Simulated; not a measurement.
# Atoms in LaMnO₃

LaMnO₃ (space group R3̄c, No. 167), a = 5.605 Å and c = 13.436 Å. This is the relaxed structure, by PBE.

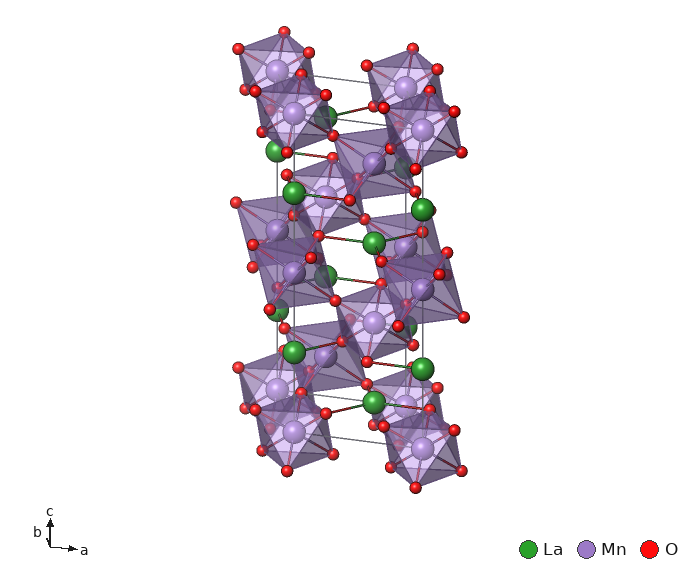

The Mn atoms sit inside the shaded polyhedra. Thin lines mark the conventional cell. Atoms beyond the cell are drawn where they complete the neighbours of those inside.

Each La has three O neighbours, 2.42 Å away, in a flat triangle. Each Mn has six O neighbours, 2.00 Å away, at the corners of an octahedron. The MnO₆ octahedra share corners with one another. Each O is bound to one La and two Mn. The bonds link all atoms into one three-dimensional net.

The conventional cell holds 6 formula units in 365.5 Å³, which makes a density of 6.59 g/cm³.

Cost of the run (cell relaxation, PBE, spin-polarised, LaMnO3, 10 atoms, k-mesh 9×9×9, cutoff 420 eV): 2.5 min of wall time on 8 threads of Arm Neoverse V1, shared host.
